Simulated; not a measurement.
Given this structure:

```cif
data_structure
_symmetry_space_group_name_H-M 'P 1'
_symmetry_Int_Tables_number 1
_cell_length_a 6.1115
_cell_length_b 6.1115
_cell_length_c 6.1115
_cell_angle_alpha 90.000
_cell_angle_beta 90.000
_cell_angle_gamma 90.000
_cell_volume 228.27
loop_
_atom_site_label
_atom_site_type_symbol
_atom_site_fract_x
_atom_site_fract_y
_atom_site_fract_z
_atom_site_occupancy
Ga1 Ga 0.00000 0.00000 0.00000 1
Sb1 Sb 0.25000 0.25000 0.25000 1
Ga2 Ga 0.00000 0.50000 0.50000 1
Sb2 Sb 0.25000 0.75000 0.75000 1
Ga3 Ga 0.50000 0.00000 0.50000 1
Sb3 Sb 0.75000 0.25000 0.75000 1
Ga4 Ga 0.50000 0.50000 0.00000 1
Sb4 Sb 0.75000 0.75000 0.25000 1
```

What crystal do these data define?

Answer. The stoichiometry is GaSb. The atoms follow space group F-43m (No. 216); the Bravais lattice is face-centred cubic. This arrangement goes by the name zinc blende (sphalerite type). It has 8 atoms to the cell (4 Ga, 4 Sb). The coordination shell of Ga holds four Sb in a tetrahedral arrangement at 2.65 Å. Each Sb has four Ga in a tetrahedral arrangement at 2.65 Å. The bonds build a three-dimensional framework.

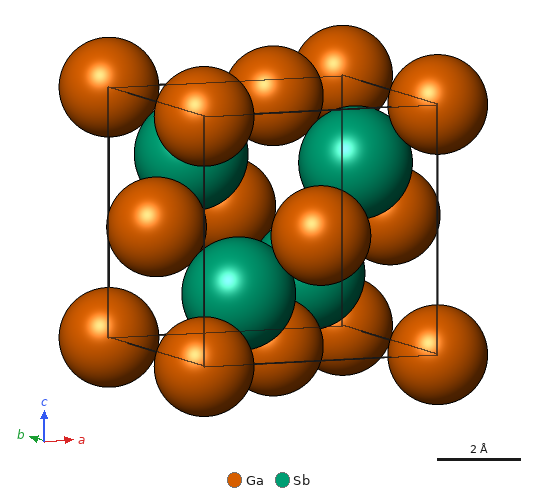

View slightly off an axis, drawn as a space-filling model. The frame is the conventional unit cell; atoms at its boundary are shown with their periodic copies. Colours: gallium orange, antimony teal.

Starting structure: a structure as deposited in the Crystallography Open Database. The cell was then strained or its atoms displaced on purpose. It went into a calculation with the program.

The PBEsol single point behind this (2 atoms in its input) took 0.84 s of wall time on 8 threads of Intel Xeon Platinum 8259CL (Skylake/Cascade Lake), with a peak memory of 0.5 GiB. Launch command: `dft run input.yaml --threads 8 --pin off --max-ram 15360MiB --backend cpu --events-out ev --progress --plain --runs-dir out`. The host was shared, and the program was a development build.
